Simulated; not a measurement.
**Glassy 85SiO2-15Na2O (mol %) (141 atoms): where an added charge goes**

Does an extra electron or hole in glassy 85SiO2-15Na2O (mol %) (141 atoms) stay spread out, or do the atoms trap it?

Program: an electronic-structure code. Level of theory: Kohn-Sham DFT, RPBE, PAW (set soft_2), plane waves. Results are calculated unless marked as measured.

### 1. The starting structure

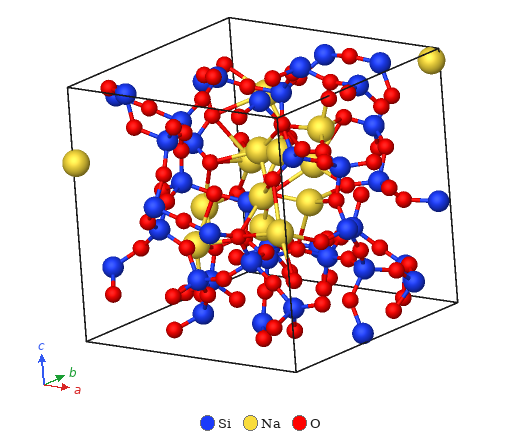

The cell as given, slightly off an axis (silicon blue, sodium yellow, oxygen red). Bonds to atoms that aren't drawn are left out.

The cell holds 141 atoms: 40 Si, 14 Na and 87 O. Cell: a = 12.484 Å, b = 12.484 Å, c = 12.484 Å, α = 90.0°, β = 90.0°, γ = 90.0°. 141 atoms (40 Si, 14 Na, 87 O) placed at random at 2.32 g/cm³, melted at 4000 K for 10 ps at fixed volume with the Morse and Coulomb pair potential with partial charges (Pedone, Malavasi, Menziani, Cormack and Segre, J. Phys. Chem. B 110, 11780 (2006)). Quenched from 4000 K to 300 K at 100 K/ps and fixed volume, held 10 ps at zero pressure.

Limits known from the start: The quench rate of 100 K/ps is orders of magnitude faster than experiment, which tends to freeze in extra defects. The starting topology of bonds comes from the classical model, and needn't be the one that DFT or experiment would give. Only the Γ point is sampled, in a cell whose shortest periodic width is 12 Å.

### 2. Single point at the start

The forces at the start show how far the geometry lies from a minimum of this functional.

input.yaml reads:

```yaml
crystal:
  lattice:
    - [12.48396, 0.0, 0.0]
    - [0.0, 12.48396, 0.0]
    - [0.0, 0.0, 12.48396]
  atoms:
    - { symbol: Si, position: [0.97152, 0.4535, 0.02507] }
    - { symbol: Si, position: [0.23364, 0.37531, 0.78927] }
    - { symbol: Si, position: [0.33017, 0.30291, 0.06589] }
    - { symbol: Si, position: [0.89501, 0.48549, 0.66154] }
    - { symbol: Si, position: [0.05582, 0.65755, 0.60686] }
    - { symbol: Si, position: [0.97925, 0.77437, 0.14146] }
    - { symbol: Si, position: [0.20295, 0.39113, 0.54303] }
    - { symbol: Si, position: [0.99602, 0.93576, 0.41599] }
    - { symbol: Si, position: [0.61421, 0.88264, 0.28026] }
    - { symbol: Si, position: [0.84815, 0.2668, 0.75501] }
    - { symbol: Si, position: [0.55668, 0.43294, 0.27676] }
    - { symbol: Si, position: [0.71544, 0.99641, 0.90918] }
    - { symbol: Si, position: [0.19677, 0.10139, 0.9697] }
    - { symbol: Si, position: [0.7282, 0.24142, 0.96715] }
    - { symbol: Si, position: [0.06185, 0.11607, 0.26831] }
    - { symbol: Si, position: [0.8023, 0.94977, 0.13648] }
    - { symbol: Si, position: [0.17106, 0.92614, 0.13514] }
    - { symbol: Si, position: [0.67402, 0.64477, 0.23851] }
    - { symbol: Si, position: [0.42394, 0.50629, 0.46076] }
    - { symbol: Si, position: [0.85741, 0.19291, 0.18239] }
    - { symbol: Si, position: [0.65608, 0.20927, 0.33563] }
    - { symbol: Si, position: [0.25586, 0.17046, 0.42429] }
    - { symbol: Si, position: [0.6131, 0.02644, 0.49231] }
    - { symbol: Si, position: [0.031, 0.2489, 0.90249] }
    - { symbol: Si, position: [0.04342, 0.76418, 0.81908] }
    - { symbol: Si, position: [0.205, 0.51717, 0.12278] }
    - { symbol: Si, position: [0.43895, 0.73272, 0.83146] }
    - { symbol: Si, position: [0.84624, 0.77233, 0.52078] }
    - { symbol: Si, position: [0.37192, 0.00547, 0.57135] }
    - { symbol: Si, position: [0.40539, 0.93424, 0.16251] }
    - { symbol: Si, position: [0.87166, 0.65977, 0.93185] }
    - { symbol: Si, position: [0.23925, 0.60434, 0.90296] }
    [... 103 atom lines left out ...]
    - { symbol: O, position: [0.36324, 0.19268, 0.35933] }
    - { symbol: O, position: [0.98483, 0.33692, 0.98157] }
    - { symbol: O, position: [0.16013, 0.16972, 0.33999] }
    - { symbol: O, position: [0.33197, 0.89336, 0.59649] }
    - { symbol: O, position: [0.77978, 0.22049, 0.67186] }
    - { symbol: O, position: [0.90932, 0.46982, 0.14352] }
kpoints:
  mp_grid: { grid: [1, 1, 1] }
hamiltonian:
  xc: rpbe
scf:
  occupations: { method: fixed }
output:
  forces: true
```

Launch:

```
> dft run input.yaml --threads 4 --pin off --max-ram 15872MiB --backend cpu --events-out ev --progress --plain --runs-dir out
```

Numbers of over 12 decimals in the logs are rounded to 6 here.

The program printed:

```text
Engine: dft, x86_64-unknown-linux-gnu
Pseudopotentials: kind: paw
Pseudopotential: Si, paw, valence charge 4, recommended cutoff 420 eV (normal), Si.paw
Pseudopotential: Na, paw, valence charge 9, recommended cutoff 420 eV (normal), Na.paw
Pseudopotential: O, paw, valence charge 6, recommended cutoff 420 eV (normal), O.paw
[... 5 lines on functional and potentials left out ...]
Crystal: 141 atoms, lattice volume = 1945.616 Å³
Basis set: ecut = 420 eV, 38089 PW (Γ), exchange–correlation on 180×180×180 points (8 copies of the dense FFT grid, shifted against one another)
Bands: 545, of which v1, the nominal top of the filled ones, is band 404 counted from 1 (403 counted from 0)
Symmetry: 1 space group operations
Space group: P1 (ITA 1), of the structure as read, at distance tolerance 1.2e-4 Å
k-points: 1
[... 10 lines on functional and potentials left out ...]
Initial density: superposition of atomic densities (neutral atoms: chi_scale 0, normalization atom), corrected by the library's trained network
Initial wavefunctions: pseudopotential atomic-orbital guess
Functional: x = rpbe, c = pbe(β = 0.066725)
SCF iter   1: F=—  HF=-96056.520128 eV  |F-HF|=—  |Δ(HF+E_count)|=         —  Δρ=4.27e-3  dr2=4.94e-1  ethr=1.77e-3  ⟨swp⟩=4.0  Hψ=1879  notcnv=0  defer=139
preconditioner: auto → Resta (q_TF=auto, 2.357 Å⁻¹)  ε∞=2.7  [insulator: Δε(μ)=2.695 eV  Ē_g=17.905 eV  n_scr=436 (ndim 8)  ℏωp=23.5 eV  f_vac=0.178  ε∞_Penn≈2.7]
SCF iter   2: F=—  HF=-96056.422226 eV  |F-HF|=—  |Δ(HF+E_count)|=   9.79e-2  Δρ=2.25e-3  dr2=9.17e-2  ethr=6.12e-5  ⟨swp⟩=3.0  Hψ=909  notcnv=0  defer=139
SCF iter   3: F=—  HF=-96056.414770 eV  |F-HF|=—  |Δ(HF+E_count)|=   7.46e-3  Δρ=8.89e-4  dr2=2.62e-2  ethr=1.14e-5  ⟨swp⟩=3.0  Hψ=680  notcnv=0  defer=125
automatic band count: iteration 3 solves 531 bands in place of 545: the levels show a gap, and the empty bands left out lie too high to hold charge; the band table lists the bands solved (type scf.n_extra_bands for more)
SCF iter   4: F=—  HF=-96056.412127 eV  |F-HF|=—  |Δ(HF+E_count)|=   2.64e-3  Δρ=3.69e-4  dr2=2.84e-3  ethr=3.24e-6  ⟨swp⟩=3.0  Hψ=691  notcnv=0  defer=125
SCF iter   5: F=—  HF=-96056.412166 eV  |F-HF|=—  |Δ(HF+E_count)|=   3.88e-5  Δρ=1.56e-4  dr2=4.91e-4  ethr=3.51e-7  ⟨swp⟩=2.0  Hψ=812  notcnv=0  defer=125
SCF iter   6: F=—  HF=-96056.412299 eV  |F-HF|=—  |Δ(HF+E_count)|=   1.33e-4  Δρ=4.85e-5  dr2=4.05e-5  ethr=6.07e-8  ⟨swp⟩=2.0  Hψ=701  notcnv=0  defer=125
SCF iter   7: F=—  HF=-96056.416939 eV  |F-HF|=—  |Δ(HF+E_count)|=   4.64e-3  Δρ=2.13e-5  dr2=7.49e-6  ethr=5.01e-9  ⟨swp⟩=2.0  Hψ=817  notcnv=0  defer=119
SCF iter   8: F=—  HF=-96056.416943 eV  |F-HF|=—  |Δ(HF+E_count)|=   4.19e-6  Δρ=9.81e-6  dr2=1.60e-6  ethr=9.27e-10  ⟨swp⟩=3.0  Hψ=783  notcnv=0  defer=122
SCF iter   9: F=—  HF=-96056.416944 eV  |F-HF|=—  |Δ(HF+E_count)|=   6.72e-7  Δρ=3.04e-6  dr2=1.69e-7  ethr=1.98e-10  ⟨swp⟩=3.0  Hψ=779  notcnv=0  defer=124
SCF iter  10: F=-96056.416944 eV  HF=-96056.416944 eV  |F-HF|=7.36e-9  |Δ(HF+E_count)|=   1.34e-7  Δρ=1.61e-6  dr2=4.31e-8  ethr=1.24e-11  ⟨swp⟩=5.0  Hψ=1607  notcnv=0
SCF 1 converged in 10 iterations: F = -96056.416944 eV  dr2 = 4.31e-8
  greatest PAW one-centre occupation: 1.000 electrons in one spin orbital (limit 2), on the Na atom at site 44 (counted from 0), in its partial waves of l = 1
SCF converged after 10 iterations
Free energy (F): -96056.416944 eV
Harris-Foulkes:  -96056.416944 eV  (|F-HF|=7.36e-9)
Internal energy: -96056.416944 eV  (E = F + TS)
E sigma→0 (E₀):  -96056.416944 eV
Fermi energy:    4.810642 eV
--- Per-component energies (eV) ---
  E_band       = -5927.586453
  E_kinetic    = 19115.862145
  E_local      = -65896.142921  (includes V_loc(G=0)·N_el)
  E_nonlocal   = 6666.143589
  E_hartree    = 24447.481838
  E_xc         = -9314.540374
  E_vxc        = -10906.076090  (∫ρ·V_xc dr)
  E_paw        = -38308.237137  (= ΣΔE_a)
  E_vpaw       = -3802.554399  (= ΣTr[D̂ρ^β])
  E_aug_tail   = 0.220870  (compensation charges beyond the density's cutoff)
  E_ewald      = -32764.076953
  E_core_change = -3.128000  (= ΣΔE_core)
  E_smearing   = -0.000000  (= −TS)
  E_closure    = -0.000000  (closes the sum)
  Σ components = -96056.416944   (vs F -96056.416944, Δ=0.00e0)
--- Forces (eV/Å), atoms counted from 1 ---
  atom   1  Si     0.93394987     3.95824454     3.20550913
  atom   2  Si    -0.17305738    -3.61265488     0.98298297
  atom   3  Si     0.48799400    -1.99271465     0.97123493
  atom   4  Si     0.12752171     0.95876629    -0.36866390
  atom   5  Si    -2.84422564     0.09276707    -0.03168958
  atom   6  Si    -4.40137748    -3.21789450    -0.79947398
  atom   7  Si     0.23616532    -1.31419236    -2.08332792
  atom   8  Si     1.62056562    -1.76525628     0.81293342
  atom   9  Si     1.02799251     0.03455713     0.26792993
  atom  10  Si     3.08113226     3.03127638     5.00559007
  atom  11  Si    -3.04659433     0.42823608    -0.16733964
  atom  12  Si     2.12844394    -0.06904841     0.13361916
  atom  13  Si     3.42724140     3.33180822    -1.86672262
  atom  14  Si     0.96022556     0.99946236     1.62584919
[...]
atom 140  O     -3.70027701    -3.16530125    -5.05941840
  atom 141  O     -0.37878441    -0.06439666    -0.43743303
  max |Σ_I F_I| component: 1.33e-4 eV/Å
```

Wall time 25 s (4 threads of Intel Xeon Platinum 8259CL at 2.50GHz (Skylake/Cascade Lake), shared host); peak memory 2.8 GiB; 85 s of CPU time.

The column dr2 measures how far the density is from self-consistency, as an energy; F and HF (Harris–Foulkes) agree once it is small.

The r.m.s. force at the start is 1.5 eV/Å.

### 3. Relaxation

The atoms are relaxed in the fixed cell, aiming at the force tolerance of the input.

input.yaml reads:

```yaml
crystal:
  lattice:
    - [12.48396, 0.0, 0.0]
    - [0.0, 12.48396, 0.0]
    - [0.0, 0.0, 12.48396]
  atoms:
    [... the 141 atom lines of step 2 ...]
kpoints:
  mp_grid: { grid: [1, 1, 1] }
hamiltonian:
  xc: rpbe
scf:
  occupations: { method: fixed }
output:
  forces: true
relax:
  f_tol: 0.05
  max_steps: 120
```

The program printed:

```text
[...]
Crystal: 141 atoms, lattice volume = 1945.616 Å³
Basis set: ecut = 420 eV, 38089 PW (Γ), exchange–correlation on 180×180×180 points (8 copies of the dense FFT grid, shifted against one another)
Bands: 545, of which v1, the nominal top of the filled ones, is band 404 counted from 1 (403 counted from 0)
Symmetry: 1 space group operations
[...]
k-points: 1
[...]
SCF iter   1: F=—  HF=-96056.520128 eV  |F-HF|=—  |Δ(HF+E_count)|=         —  Δρ=4.27e-3  dr2=4.94e-1  ethr=1.77e-3  ⟨swp⟩=4.0  Hψ=1879  notcnv=0  defer=139
[...]
SCF iter   7: F=-96056.416940 eV  HF=-96056.416939 eV  |F-HF|=9.18e-7  |Δ(HF+E_count)|=   1.65e-5  Δρ=2.01e-5  dr2=7.08e-6  ethr=5.09e-9  ⟨swp⟩=4.0  Hψ=1371  notcnv=0
SCF 1 converged in 7 iterations: F = -96056.416940 eV  dr2 = 7.08e-6
[...]
relax step   1: F+E_penalty+E_count = -96056.41694019 eV  Δ(F+E_penalty+E_count) = +0.000e0 eV  max|allowed force component| = 5.060e0 eV/Å  Δτ_max = 0.0000 Å  (7 SCF iters, dr2 threshold 6.25e-5 eV, accepted)
[... from here on, the SCF cycles and remarks between the steps are left out ...]
relax step   2: F+E_penalty+E_count = -96063.38978894 eV  Δ(F+E_penalty+E_count) = -6.973e0 eV  max|allowed force component| = 2.757e0 eV/Å  Δτ_max = 0.1956 Å  (6 SCF iters, dr2 threshold 1.00e-4 eV, accepted)
relax step   3: F+E_penalty+E_count = -96068.21310972 eV  Δ(F+E_penalty+E_count) = -4.823e0 eV  max|allowed force component| = 9.719e-1 eV/Å  Δτ_max = 0.1949 Å  (7 SCF iters, dr2 threshold 1.00e-4 eV, accepted)
relax step   4: F+E_penalty+E_count = -96069.28086946 eV  Δ(F+E_penalty+E_count) = -1.068e0 eV  max|allowed force component| = 7.593e-1 eV/Å  Δτ_max = 0.1993 Å  (6 SCF iters, dr2 threshold 1.00e-4 eV, accepted)
relax step   5: F+E_penalty+E_count = -96069.81593779 eV  Δ(F+E_penalty+E_count) = -5.351e-1 eV  max|allowed force component| = 4.392e-1 eV/Å  Δτ_max = 0.1950 Å  (6 SCF iters, dr2 threshold 7.17e-5 eV, accepted)
relax step   6: F+E_penalty+E_count = -96070.11654998 eV  Δ(F+E_penalty+E_count) = -3.006e-1 eV  max|allowed force component| = 2.548e-1 eV/Å  Δτ_max = 0.1948 Å  (7 SCF iters, dr2 threshold 6.45e-5 eV, accepted)
relax step   7: F+E_penalty+E_count = -96070.25818601 eV  Δ(F+E_penalty+E_count) = -1.416e-1 eV  max|allowed force component| = 1.778e-1 eV/Å  Δτ_max = 0.2000 Å  (7 SCF iters, dr2 threshold 2.17e-5 eV, accepted)
relax step   8: F+E_penalty+E_count = -96070.33882164 eV  Δ(F+E_penalty+E_count) = -8.064e-2 eV  max|allowed force component| = 2.214e-1 eV/Å  Δτ_max = 0.1950 Å  (7 SCF iters, dr2 threshold 1.06e-5 eV, accepted)
relax step   9: F+E_penalty+E_count = -96070.46627719 eV  Δ(F+E_penalty+E_count) = -1.275e-1 eV  max|allowed force component| = 1.687e-1 eV/Å  Δτ_max = 0.2000 Å  (7 SCF iters, dr2 threshold 2.39e-5 eV, accepted)
relax step  10: F+E_penalty+E_count = -96070.50002400 eV  Δ(F+E_penalty+E_count) = -3.375e-2 eV  max|allowed force component| = 2.242e-1 eV/Å  Δτ_max = 0.1688 Å  (7 SCF iters, dr2 threshold 1.65e-5 eV, accepted)
relax step  11: F+E_penalty+E_count = -96070.50244283 eV  Δ(F+E_penalty+E_count) = -2.419e-3 eV  max|allowed force component| = 3.799e-1 eV/Å  Δτ_max = 0.2000 Å  (7 SCF iters, dr2 threshold 2.92e-5 eV, accepted)
relax step  12: F+E_penalty+E_count = -96070.54623576 eV  Δ(F+E_penalty+E_count) = -4.379e-2 eV  max|allowed force component| = 2.114e-1 eV/Å  Δτ_max = 0.2000 Å  (7 SCF iters, dr2 threshold 1.00e-4 eV, accepted)
relax step  13: F+E_penalty+E_count = -96070.57156768 eV  Δ(F+E_penalty+E_count) = -2.533e-2 eV  max|allowed force component| = 1.004e-1 eV/Å  Δτ_max = 0.2000 Å  (7 SCF iters, dr2 threshold 1.38e-5 eV, accepted)
relax step  14: F+E_penalty+E_count = -96070.57137295 eV  Δ(F+E_penalty+E_count) = +1.947e-4 eV  max|allowed force component| = 7.947e-2 eV/Å  Δτ_max = 0.1089 Å  (9 SCF iters, rejected (line search))
relax step  15: F+E_penalty+E_count = -96070.57156917 eV  Δ(F+E_penalty+E_count) = -1.489e-6 eV  max|allowed force component| = 1.003e-1 eV/Å  Δτ_max = 0.0000 Å  (9 SCF iters, accepted)
relax step  16: F+E_penalty+E_count = -96070.57160465 eV  Δ(F+E_penalty+E_count) = -3.548e-5 eV  max|allowed force component| = 7.815e-2 eV/Å  Δτ_max = 0.1069 Å  (9 SCF iters, accepted)
relax step  17: F+E_penalty+E_count = -96070.58031158 eV  Δ(F+E_penalty+E_count) = -8.707e-3 eV  max|allowed force component| = 4.233e-2 eV/Å  Δτ_max = 0.0891 Å  (7 SCF iters, dr2 threshold 3.70e-6 eV, accepted)
relax step  18: F+E_penalty+E_count = -96070.58031200 eV  Δ(F+E_penalty+E_count) = -4.206e-7 eV  max|allowed force component| = 4.239e-2 eV/Å  Δτ_max = 0.0000 Å  (4 SCF iters, accepted)
SCF converged after 4 iterations
Free energy (F): -96070.580312 eV
[...]
Internal energy: -96070.580312 eV  (E = F + TS)
E sigma→0 (E₀):  -96070.580312 eV
Fermi energy:    4.104515 eV
[...]
Σ components = -96070.580312   (vs F -96070.580312, Δ=0.00e0)
--- Forces (eV/Å), atoms counted from 1 ---
  atom   1  Si    -0.00461891    -0.00762011     0.00785000
  atom   2  Si    -0.00847296     0.00250736    -0.02450103
  atom   3  Si     0.00141215     0.01020739     0.00698432
  atom   4  Si    -0.00332470     0.00237823    -0.00968164
[...]
atom 141  O     -0.00459126    -0.00833532    -0.01004006
  max |Σ_I F_I| component: 1.33e-4 eV/Å
--- Relaxed structure (18 steps of the walk, 17 accepted, 0 SCFs on fresh bases) ---
  F+E_penalty+E_count = -96070.58031200 eV   max|allowed force component| = 4.239e-2 eV/Å
  atoms:
    - { symbol: Si, position: [0.972170, 0.467987, 0.038889] }
    - { symbol: Si, position: [0.238601, 0.357384, 0.788407] }
    - { symbol: Si, position: [0.322789, 0.305734, 0.071536] }
    - { symbol: Si, position: [0.893487, 0.489550, 0.651278] }
[...]
- { symbol: O, position: [0.897034, 0.477646, 0.146772] }
```

Elapsed: 4.8 min, on 4 threads; peak memory 2.8 GiB.

The relaxation converged after 18 steps, 14.2 eV below its start, with a largest force component of 0.042 eV/Å.

(Continued in part 2 of 4.)

[Logs are printed without paths, hosts, clocks, repeated set-up lines and the standing remarks that a program may print on its own settings, such as how far it seeks lower states.]

[Hosts, paths, dates, database ids (printed as entryN), source tags and the programs' standing remarks are cut or masked in the printed files.]
